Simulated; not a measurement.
# Relaxation around Cl on the O site in MgO

Cl on the O site in MgO, a crystal with space group Fm3̄m: neutral, in a supercell of 54 atoms whose total spin moment was set to 1 μB. The atoms were relaxed with r²SCAN.

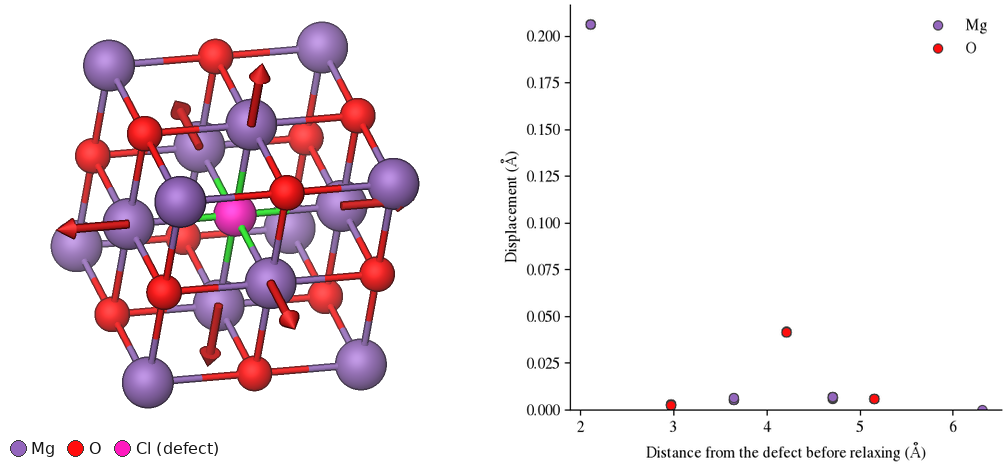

Left: the surroundings of the defect before relaxing, with arrows 7 times as long as the displacements. Right: how far each other atom moves.

The nearest neighbours of the Cl atom are six Mg. Their distance from it grows from 2.10 to 2.31 Å on average. The largest displacement of another atom is 0.21 Å; beyond 4.5 Å, half the shortest distance between a defect and its periodic image, no atom moves by more than 0.01 Å.

Cost of the run (relaxation of atoms, r2SCAN, spin-polarised, Mg27ClO26, 54 atoms, k-mesh 1×1×1, cutoff 500 eV): 2.6 min of wall time on 4 threads of Arm Neoverse V2, shared host.
